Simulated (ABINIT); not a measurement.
# WO3 (Pm-3m): G0W0 with ABINIT, start to end, part 2 of 3

Wanted: ground state, empty states, screening and self-energy for WO3 (Pm-3m).

ABINIT 10.8.3; LDA and many-body steps on it, plane waves. Known limits of the many-body steps: not at the basis limit; no spin-orbit coupling; coarse k mesh.

So far. Step 2 (Ground state): The gap is indirect, with the least direct gap 1.06 eV higher.

**3. Bands along the symmetry lines**

Level of this step: DFT, LDA, plane waves, norm-conserving pseudopotentials (ABINIT).

The cheap functional maps the bands first; the places of the edges decide which points the dearer methods must see.

Contents of run.abi:

```
acell 3*1.0 Angstrom
rprim 
  3.806204750000 0.000000000000 0.000000000000
  0.000000000000 3.806204750000 0.000000000000
  0.000000000000 0.000000000000 3.806204750000
ntypat 2
znucl 74 8
natom 4
typat 1 2 2 2
xred 
  0.000000000000 0.000000000000 0.000000000000
  0.000000000000 0.000000000000 0.500000000000
  0.000000000000 0.500000000000 0.000000000000
  0.500000000000 0.000000000000 0.000000000000
pp_dirpath "pseudos"
pseudos "W.upf, O.upf"
ecut 36
iscf -2
irdden 1
kptopt 0
nkpt 50
kpt 
  0.00000000 0.00000000 0.00000000
  0.00000000 0.06250000 0.00000000
  0.00000000 0.12500000 0.00000000
  0.00000000 0.18750000 0.00000000
  0.00000000 0.25000000 0.00000000
  0.00000000 0.31250000 0.00000000
  0.00000000 0.37500000 0.00000000
  0.00000000 0.43750000 0.00000000
  0.00000000 0.50000000 0.00000000
  0.06250000 0.50000000 0.00000000
  0.12500000 0.50000000 0.00000000
  0.18750000 0.50000000 0.00000000
  0.25000000 0.50000000 0.00000000
  0.31250000 0.50000000 0.00000000
  0.37500000 0.50000000 0.00000000
  0.43750000 0.50000000 0.00000000
  0.50000000 0.50000000 0.00000000
  0.43750000 0.43750000 0.00000000
  0.37500000 0.37500000 0.00000000
  0.31250000 0.31250000 0.00000000
  0.25000000 0.25000000 0.00000000
  0.18750000 0.18750000 0.00000000
  0.12500000 0.12500000 0.00000000
  0.06250000 0.06250000 0.00000000
  0.00000000 0.00000000 0.00000000
  0.06250000 0.06250000 0.06250000
  0.12500000 0.12500000 0.12500000
  0.18750000 0.18750000 0.18750000
  0.25000000 0.25000000 0.25000000
  0.31250000 0.31250000 0.31250000
  0.37500000 0.37500000 0.37500000
  0.43750000 0.43750000 0.43750000
  0.50000000 0.50000000 0.50000000
  0.43750000 0.50000000 0.43750000
  0.37500000 0.50000000 0.37500000
  0.31250000 0.50000000 0.31250000
  0.25000000 0.50000000 0.25000000
  0.18750000 0.50000000 0.18750000
  0.12500000 0.50000000 0.12500000
  0.06250000 0.50000000 0.06250000
  0.00000000 0.50000000 0.00000000
  0.50000000 0.50000000 0.50000000
  0.50000000 0.50000000 0.43750000
  0.50000000 0.50000000 0.37500000
  0.50000000 0.50000000 0.31250000
  0.50000000 0.50000000 0.25000000
  0.50000000 0.50000000 0.18750000
  0.50000000 0.50000000 0.12500000
  0.50000000 0.50000000 0.06250000
  0.50000000 0.50000000 0.00000000
istwfk *1
nband 23
nbdbuf 2
tolwfr 1e-08
nstep 40
prtwf 0
prtvol 0
indata_prefix "in"
outdata_prefix "out"
tmpdata_prefix "tmp"
```

On the command line:

```console
$ OMP_NUM_THREADS=1 mpirun -n 8 abinit run.abi > log
```

Numbers of over 12 decimals in the logs are rounded to 6 here.

What it wrote:

```text
.Version 10.8.3 of ABINIT. v10.8.2 released Aug 2026.

 Symmetries : space group Pm -3 m (#221); Bravais cP (primitive cubic)
[... echo of the input left out ...]
== DATASET  1 ==================================================================
-   mpi_nproc: 8, omp_nthreads: 1 (-1 if OMP is not activated)

--- !DatasetInfo
iteration_state: {dtset: 1, }
dimensions: {natom: 4, nkpt: 50, mband: 23, nsppol: 1, nspinor: 1, nspden: 1, mpw: 3887, }
cutoff_energies: {ecut:  36.0, pawecutdg:  -1.0, }
electrons: {nelect:   3.20000000E+01, charge:   0.00000000E+00, occopt:   1.00000000E+00, tsmear:   1.00000000E-02, }

 Real(R)+Recip(G) space primitive vectors, cartesian coordinates (Bohr,Bohr^-1):
 R(1)=  7.1926846  0.0000000  0.0000000  G(1)=  0.1390301  0.0000000  0.0000000
 R(2)=  0.0000000  7.1926846  0.0000000  G(2)=  0.0000000  0.1390301  0.0000000
 R(3)=  0.0000000  0.0000000  7.1926846  G(3)=  0.0000000  0.0000000  0.1390301
 Unit cell volume ucvol=  3.7211146E+02 bohr^3
 Angles (23,13,12)=  9.00000000E+01  9.00000000E+01  9.00000000E+01 degrees

 getcut: wavevector=  0.0000  0.0000  0.0000  ngfft=  40  40  40
         ecut(hartree)=     36.000   => boxcut(ratio)=   2.05898

--- Pseudopotential description ------------------------------------------------
- W Generated using ONCVPSP code by D. R. Hamann
- 74.00000  14.00000  180309                  znucl, zion, pspdat
12 -1012 3 -1 1380                            pspcod,pspxc,lmax,lloc,mmax
     nproj     2     2     2     2
  pspatm : epsatm=   11.27607432
         --- l  ekb(1:nproj) -->
             0   13.067706    1.861453
             1    9.142164    1.419943
             2    4.508223    0.515609
[...]
pspatm: atomic psp has been read  and splines computed

- O Generated using ONCVPSP code by D. R. Hamann
-  8.00000   6.00000  201201                  znucl, zion, pspdat
12 -1012 2 -1 926                             pspcod,pspxc,lmax,lloc,mmax
     nproj     2     2     1     0
  pspatm : epsatm=    6.27558587
         --- l  ekb(1:nproj) -->
[...]
2   -1.033686
 pspatm: atomic psp has been read  and splines computed

--------------------------------------------------------------------------------

================================================================================
 prteigrs : about to open file out_EIG
 Non-SCF case, kpt    1 (  0.00000  0.00000  0.00000), residuals and eigenvalues=
  6.89E-09  1.75E-09  2.44E-09  5.13E-09  6.73E-09  2.33E-09  5.49E-09  2.55E-09
  4.71E-09  6.33E-09  3.96E-09  5.61E-09  6.54E-09  2.21E-09  6.02E-09  5.72E-09
  2.36E-09  4.82E-09  8.48E-09  9.26E-09  4.60E-09  3.34E-09  5.64E-05
 -2.6210E+00 -1.3049E+00 -1.3049E+00 -1.3049E+00 -5.3834E-01 -5.0744E-01
 -5.0744E-01  1.2308E-02  1.2308E-02  1.2308E-02  8.4199E-02  8.4199E-02
  8.4199E-02  8.8370E-02  8.8370E-02  8.8370E-02  1.4724E-01  1.4724E-01
[...]
3.2730E-01  3.9790E-01  5.0385E-01  5.7394E-01  5.7397E-01
 Non-SCF case, kpt   50 (  0.50000  0.50000  0.00000), residuals and eigenvalues=
[...]
-4.5975E-01 -1.3641E-01 -1.2532E-01 -7.6231E-02 -2.3487E-03 -2.3487E-03
  4.4301E-02  5.6534E-02  5.6534E-02  1.2705E-01  2.7753E-01  2.7753E-01
  3.2727E-01  3.8839E-01  5.0678E-01  5.7263E-01  5.7269E-01

--- !ResultsGS
iteration_state: {dtset: 1, }
comment   : Summary of ground state results
lattice_vectors:
- [  7.1926846,   0.0000000,   0.0000000, ]
- [  0.0000000,   7.1926846,   0.0000000, ]
- [  0.0000000,   0.0000000,   7.1926846, ]
lattice_lengths: [   7.19268,    7.19268,    7.19268, ]
lattice_angles: [ 90.000,  90.000,  90.000, ] # degrees, (23, 13, 12)
lattice_volume:   3.7211146E+02
convergence: {deltae:  0.000E+00, res2:  0.000E+00, residm:  9.983E-09, diffor:  0.000E+00, }
etotal    :  -1.25525933E+02
entropy   :   0.00000000E+00
fermie    :   1.27486584E-01
cartesian_stress_tensor: null
pressure_GPa: null
xred      :
- [  0.0000E+00,   0.0000E+00,   0.0000E+00,  W]
- [  0.0000E+00,   0.0000E+00,   5.0000E-01,  O]
- [  0.0000E+00,   5.0000E-01,   0.0000E+00,  O]
- [  5.0000E-01,   0.0000E+00,   0.0000E+00,  O]
cartesian_forces: null
force_length_stats: {min: null, max: null, mean: null, }

 Integrated electronic density in atomic spheres:
 ------------------------------------------------
 Atom  Sphere_radius  Integrated_density
[...]
================================================================================

 ----iterations are completed or convergence reached----

 Mean square residual over all n,k,spin=   52.411E-10; max=  99.826E-10
 reduced coordinates (array xred) for    4 atoms
[...]
0.000000000000      0.500000000000      0.000000000000
       0.500000000000      0.000000000000      0.000000000000

 cartesian coordinates (angstrom) at end:
    1      0.000000     0.000000     0.000000
    2      0.000000     0.000000     1.903102
    3      0.000000     1.903102     0.000000
    4      1.903102     0.000000     0.000000
 length scales=  1.889726125908  1.889726125908  1.889726125908 bohr
              =  1.000000000000  1.000000000000  1.000000000000 angstroms
 prteigrs : about to open file out_EIG
 Eigenvalues (hartree) for nkpt=  50  k points:
 kpt#   1, nband= 23, wtk=  1.00000, kpt=  0.0000  0.0000  0.0000 (reduced coord)
[...]
kpt#   2, nband= 23, wtk=  1.00000, kpt=  0.0000  0.0625  0.0000 (reduced coord)
[...]
kpt#   3, nband= 23, wtk=  1.00000, kpt=  0.0000  0.1250  0.0000 (reduced coord)
[...]
kpt#  49, nband= 23, wtk=  1.00000, kpt=  0.5000  0.5000  0.0625 (reduced coord)
[...]
0.27866    0.27866    0.32730    0.39790    0.50385    0.57394    0.57397
 kpt#  50, nband= 23, wtk=  1.00000, kpt=  0.5000  0.5000  0.0000 (reduced coord)
  -2.62095   -1.30739   -1.30739   -1.30460   -0.51592   -0.45975   -0.45975   -0.13641
  -0.12532   -0.07623   -0.00235   -0.00235    0.04430    0.05653    0.05653    0.12705
   0.27753    0.27753    0.32727    0.38839    0.50678    0.57263    0.57269

== END DATASET(S) ==============================================================
================================================================================

 -outvars: echo values of variables after computation  --------
            nband          23
             nkpt          50
          spgroup         221
 [... the other variables as echoed above ...]

 Calculation completed.
```

Wall time 27 s (8 MPI ranks of Arm Neoverse N1, shared host); peak memory 0.54 GiB.

Numbers from this step:

```yaml
gap: 0.5374 eV
k_of_the_valence_top: 0.5, 0.5, 0.5
k_of_the_conduction_bottom: 0, 0, 0
least_direct_gap: 1.602 eV
```

The gap is 0.537 eV, as in the run before at this level.

The electronic bands at the labelled points (eV, zero at the top of the highest filled band):

| point | band 13 | band 14 | band 15 | band 16 | band 17 | band 18 | band 19 | band 20 |
| --- | --- | --- | --- | --- | --- | --- | --- | --- |
| Γ | -1.18 | -1.06 | -1.06 | -1.06 | 0.54 | 0.54 | 0.54 | 5.64 |
| X | -2.49 | -1.48 | -1.08 | -1.08 | 0.59 | 4.06 | 4.06 | 5.66 |
| M | -2.26 | -1.93 | -1.93 | -0.01 | 4.08 | 4.08 | 5.44 | 7.10 |
| Γ | -1.18 | -1.06 | -1.06 | -1.06 | 0.54 | 0.54 | 0.54 | 5.64 |
| R | -5.44 | 0.00 | 0.00 | 0.00 | 5.46 | 5.46 | 5.46 | 8.74 |
| X | -2.49 | -1.48 | -1.08 | -1.08 | 0.59 | 4.06 | 4.06 | 5.66 |
| jump to R | -5.44 | 0.00 | 0.00 | 0.00 | 5.46 | 5.46 | 5.46 | 8.74 |
| M | -2.26 | -1.93 | -1.93 | -0.01 | 4.08 | 4.08 | 5.44 | 7.10 |

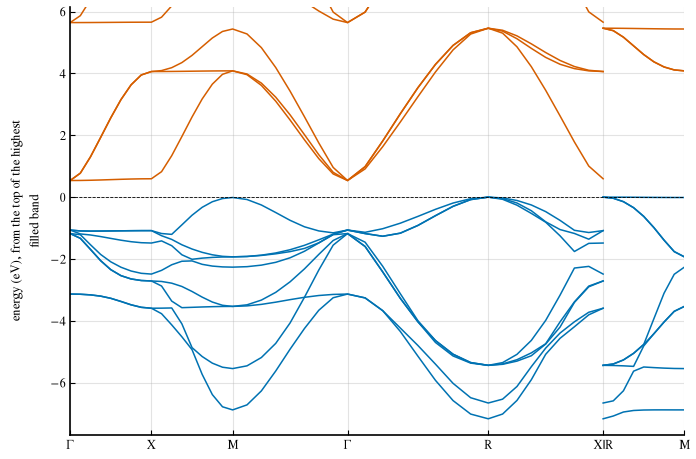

Electronic bands along the path; lines of filled and empty bands in two colours.

**4. Empty states on the mesh, 4×4×4 mesh, 56 bands**

The sums over transitions need many empty states on a uniform mesh; this step solves for them.

Contents of run.abi:

```
acell 3*1.0 Angstrom
rprim 
  3.806204750000 0.000000000000 0.000000000000
  0.000000000000 3.806204750000 0.000000000000
  0.000000000000 0.000000000000 3.806204750000
ntypat 2
znucl 74 8
natom 4
typat 1 2 2 2
xred 
  0.000000000000 0.000000000000 0.000000000000
  0.000000000000 0.000000000000 0.500000000000
  0.000000000000 0.500000000000 0.000000000000
  0.500000000000 0.000000000000 0.000000000000
pp_dirpath "pseudos"
pseudos "W.upf, O.upf"
ecut 36
ngkpt 4 4 4
nshiftk 1
shiftk 0 0 0
kptopt 1
chksymbreak 0
iscf -2
irdden 1
istwfk *1
nband 56
nbdbuf 4
tolwfr 1e-09
nstep 60
prtvol 0
indata_prefix "in"
outdata_prefix "out"
tmpdata_prefix "tmp"
```

What it wrote:

```text
.Version 10.8.3 of ABINIT. v10.8.2 released Aug 2026.

 Symmetries : space group Pm -3 m (#221); Bravais cP (primitive cubic)
[... echo of the input left out ...]
== DATASET  1 ==================================================================
-   mpi_nproc: 8, omp_nthreads: 1 (-1 if OMP is not activated)
-    --> not optimal distribution: autoparal keyword recommended in input file <--

--- !DatasetInfo
iteration_state: {dtset: 1, }
dimensions: {natom: 4, nkpt: 10, mband: 56, nsppol: 1, nspinor: 1, nspden: 1, mpw: 3887, }
cutoff_energies: {ecut:  36.0, pawecutdg:  -1.0, }
electrons: {nelect:   3.20000000E+01, charge:   0.00000000E+00, occopt:   1.00000000E+00, tsmear:   1.00000000E-02, }

 Real(R)+Recip(G) space primitive vectors, cartesian coordinates (Bohr,Bohr^-1):
 R(1)=  7.1926846  0.0000000  0.0000000  G(1)=  0.1390301  0.0000000  0.0000000
 R(2)=  0.0000000  7.1926846  0.0000000  G(2)=  0.0000000  0.1390301  0.0000000
 R(3)=  0.0000000  0.0000000  7.1926846  G(3)=  0.0000000  0.0000000  0.1390301
 Unit cell volume ucvol=  3.7211146E+02 bohr^3
 Angles (23,13,12)=  9.00000000E+01  9.00000000E+01  9.00000000E+01 degrees

 getcut: wavevector=  0.0000  0.0000  0.0000  ngfft=  40  40  40
         ecut(hartree)=     36.000   => boxcut(ratio)=   2.05898

--- Pseudopotential description ------------------------------------------------
- W Generated using ONCVPSP code by D. R. Hamann
- 74.00000  14.00000  180309                  znucl, zion, pspdat
12 -1012 3 -1 1380                            pspcod,pspxc,lmax,lloc,mmax
     nproj     2     2     2     2
  pspatm : epsatm=   11.27607432
         --- l  ekb(1:nproj) -->
             0   13.067706    1.861453
             1    9.142164    1.419943
             2    4.508223    0.515609
[...]
pspatm: atomic psp has been read  and splines computed

- O Generated using ONCVPSP code by D. R. Hamann
-  8.00000   6.00000  201201                  znucl, zion, pspdat
12 -1012 2 -1 926                             pspcod,pspxc,lmax,lloc,mmax
     nproj     2     2     1     0
  pspatm : epsatm=    6.27558587
         --- l  ekb(1:nproj) -->
[...]
2   -1.033686
 pspatm: atomic psp has been read  and splines computed

--------------------------------------------------------------------------------

================================================================================
 prteigrs : about to open file out_EIG
 Non-SCF case, kpt    1 (  0.00000  0.00000  0.00000), residuals and eigenvalues=
  5.50E-10  8.06E-11  1.88E-10  8.37E-10  1.72E-10  2.01E-10  4.58E-10  2.34E-10
  3.46E-10  3.84E-10  1.32E-10  3.85E-10  5.80E-10  2.08E-10  5.35E-10  9.43E-10
  1.97E-10  3.84E-10  5.67E-10  3.44E-10  3.53E-10  1.40E-10  1.18E-10  4.95E-10
[...]
-2.6210E+00 -1.3049E+00 -1.3049E+00 -1.3049E+00 -5.3834E-01 -5.0744E-01
 -5.0744E-01  1.2308E-02  1.2308E-02  1.2308E-02  8.4199E-02  8.4199E-02
  8.4199E-02  8.8370E-02  8.8370E-02  8.8370E-02  1.4724E-01  1.4724E-01
[...]
1.4874E+00  1.4874E+00  1.4874E+00  1.4991E+00  1.4991E+00  1.5660E+00
  1.5660E+00  1.5660E+00  1.5720E+00  1.5720E+00  1.5720E+00  1.6341E+00
  1.6341E+00  1.6440E+00
 prteigrs : prtvol=0 or 1, do not print more k-points.

--- !ResultsGS
iteration_state: {dtset: 1, }
comment   : Summary of ground state results
lattice_vectors:
- [  7.1926846,   0.0000000,   0.0000000, ]
- [  0.0000000,   7.1926846,   0.0000000, ]
- [  0.0000000,   0.0000000,   7.1926846, ]
lattice_lengths: [   7.19268,    7.19268,    7.19268, ]
lattice_angles: [ 90.000,  90.000,  90.000, ] # degrees, (23, 13, 12)
lattice_volume:   3.7211146E+02
convergence: {deltae:  0.000E+00, res2:  0.000E+00, residm:  9.955E-10, diffor:  0.000E+00, }
etotal    :  -1.25525933E+02
entropy   :   0.00000000E+00
fermie    :   1.27486584E-01
cartesian_stress_tensor: null
pressure_GPa: null
xred      :
- [  0.0000E+00,   0.0000E+00,   0.0000E+00,  W]
- [  0.0000E+00,   0.0000E+00,   5.0000E-01,  O]
- [  0.0000E+00,   5.0000E-01,   0.0000E+00,  O]
- [  5.0000E-01,   0.0000E+00,   0.0000E+00,  O]
cartesian_forces: null
force_length_stats: {min: null, max: null, mean: null, }

 Integrated electronic density in atomic spheres:
 ------------------------------------------------
 Atom  Sphere_radius  Integrated_density
[...]
================================================================================

 ----iterations are completed or convergence reached----

 Mean square residual over all n,k,spin=   48.887E-11; max=  99.549E-11
 reduced coordinates (array xred) for    4 atoms
[...]
0.000000000000      0.500000000000      0.000000000000
       0.500000000000      0.000000000000      0.000000000000

 cartesian coordinates (angstrom) at end:
    1      0.000000     0.000000     0.000000
    2      0.000000     0.000000     1.903102
    3      0.000000     1.903102     0.000000
    4      1.903102     0.000000     0.000000
 length scales=  1.889726125908  1.889726125908  1.889726125908 bohr
              =  1.000000000000  1.000000000000  1.000000000000 angstroms
 prteigrs : about to open file out_EIG
 Eigenvalues (hartree) for nkpt=  10  k points:
 kpt#   1, nband= 56, wtk=  0.01563, kpt=  0.0000  0.0000  0.0000 (reduced coord)
[...]
1.22088    1.22088    1.48738    1.48738    1.48738    1.49914    1.49914    1.56597
   1.56597    1.56597    1.57204    1.57204    1.57204    1.63408    1.63409    1.64399
 prteigrs : prtvol=0 or 1, do not print more k-points.

== END DATASET(S) ==============================================================
================================================================================

 -outvars: echo values of variables after computation  --------
            nband          56
             nkpt          10
          spgroup         221
 [... the other variables as echoed above ...]

 Calculation completed.
```

Wall time 20 s (8 MPI ranks); peak memory 0.5 GiB.

This step gave:

```yaml
gap: 0.5374 eV
k_of_the_valence_top: 0.5, 0.5, 0.5
k_of_the_conduction_bottom: 0, 0, 0
least_direct_gap: 1.602 eV
k_points_computed: 10
lowest_point_of_the_top_converged_band_above_the_valence_top: 36.93 eV
```

On this mesh the gap is 0.537 eV.

**5. Screening, 4×4×4 mesh, 52 bands, screening to 106.1 eV**

The RPA dielectric matrix is built and inverted for each q.

This step: RPA screening on LDA, plane waves, norm-conserving pseudopotentials.

run.abi: that of step 4 with these lines changed.

```diff
@@ -22,10 +22,11 @@
 chksymbreak 0
-iscf -2
-irdden 1
 istwfk *1
-nband 56
-nbdbuf 4
-tolwfr 1e-09
-nstep 60
-prtvol 0
+occopt 1
+irdwfk 1
+optdriver 3
+nband 52
+ecuteps 3.9
+inclvkb 2
+awtr 1
+symchi 1
 indata_prefix "in"
```

What it wrote:

```text
.Version 10.8.3 of ABINIT. v10.8.2 released Aug 2026.

 Symmetries : space group Pm -3 m (#221); Bravais cP (primitive cubic)
[... echo of the input left out ...]
== DATASET  1 ==================================================================
-   mpi_nproc: 8, omp_nthreads: 1 (-1 if OMP is not activated)

--- !DatasetInfo
iteration_state: {dtset: 1, }
dimensions: {natom: 4, nkpt: 10, mband: 52, nsppol: 1, nspinor: 1, nspden: 1, mpw: 3887, }
cutoff_energies: {ecut:  36.0, pawecutdg:  -1.0, }
electrons: {nelect:   3.20000000E+01, charge:   0.00000000E+00, occopt:   1.00000000E+00, tsmear:   1.00000000E-02, }

 SCREENING: Calculation of the susceptibility and dielectric matrices

 Based on a program developped by R.W. Godby, V. Olevano, G. Onida, and L. Reining.
 Incorporated in ABINIT by V. Olevano, G.-M. Rignanese, and M. Torrent.
.Using double precision arithmetic ; gwpc =  8

[... cell and pseudopotentials left out ...]
--------------------------------------------------------------------------------

 ==== K-mesh for the wavefunctions ====
 Number of points in the irreducible wedge :    10
[... list of points left out ...]
 Together with 48 symmetry operations and time-reversal symmetry
 yields    64 points in the full Brillouin Zone.

 ==== Q-mesh for the screening function ====
 Number of points in the irreducible wedge :    10
[... list of points left out ...]
 Together with 48 symmetry operations and time-reversal symmetry
 yields    64 points in the full Brillouin Zone.

 setmesh: FFT mesh size selected  =    25x   25x   25
          total number of points  =        15625

 vcoul_init : cutoff-mode = AUXILIARY_FUNCTION
 q-points for optical limit:   1
     1)      0.000010    0.000020    0.000030

- screening: taking advantage of time-reversal symmetry
- Maximum band index for partially occupied states nbvw = 16
- Remaining bands to be divided among processors   nbcw = 36
- Number of bands treated by each node ~4

 Number of electrons calculated from density =   32.0000; Expected =   32.0000
 average of density, n =  0.085996
 r_s =    1.4054
 omega_plasma =   28.2875 [eV]

 calculating chi0 at frequencies [eV] :
  1    0.000000E+00    0.000000E+00
  2    0.000000E+00    2.828747E+01

--------------------------------------------------------------------------------
  q-point number  1        q = ( 0.000000, 0.000000, 0.000000) [r.l.u.]
--------------------------------------------------------------------------------
[... chi0 elements left out ...]
 For q-point:  0.000010 0.000020 0.000030
  dielectric constant =  16.5475
  dielectric constant without local fields =  17.2350

  Average fulfillment of the sum rule on Im[epsilon] for q-point    1 :     43.62  [%]
[... wings left out ...]
  q-point number  2        q = ( 0.250000, 0.000000, 0.000000) [r.l.u.]
--------------------------------------------------------------------------------
[... chi0 elements left out ...]
  Average fulfillment of the sum rule on Im[epsilon] for q-point    2 :     66.24  [%]

 [... 8 further q-points ...]
```

Elapsed: 18 s, on 8 MPI ranks; peak memory 1.4 GiB; 2.4 min of CPU time.

This step gave:

```
ε∞ with local fields, on this mesh, along the program's q direction : 16.55
the same without local fields                                       : 17.23
plasma frequency                                                    : 28.29 eV
plane waves in the screening matrix                                 : 147
```

Local fields lower ε∞ by 4 %. On a Γ-centred mesh this coarse the value itself is usually too large, while a short band sum pulls it down.

(Part 2 of 3 ends here.)

[Paths, hosts, dates, memory and timing lines, banners, echoed tables and standing remarks are left out of the program output.]

[Logs are printed without paths, hosts, clocks, repeated set-up lines and the standing remarks that a program may print on its own settings, such as how far it seeks lower states.]

[Runs of the session that timed out or met a known fault of the program may be left out.]

[Hosts, paths, dates, database ids (printed as entryN), source tags and the programs' standing remarks are cut or masked in the printed files.]

[G0W0 gaps are taken among the corrected bands and points alone; a level outside them can change the order at an edge.]

[Where the unnamed code stands beside ABINIT at settings called matched, ABINIT's density can come from a denser mesh and the files from another edition; pairs whose starting gaps differed by over 0.03 eV were left out, so agreement reads better than it is.]
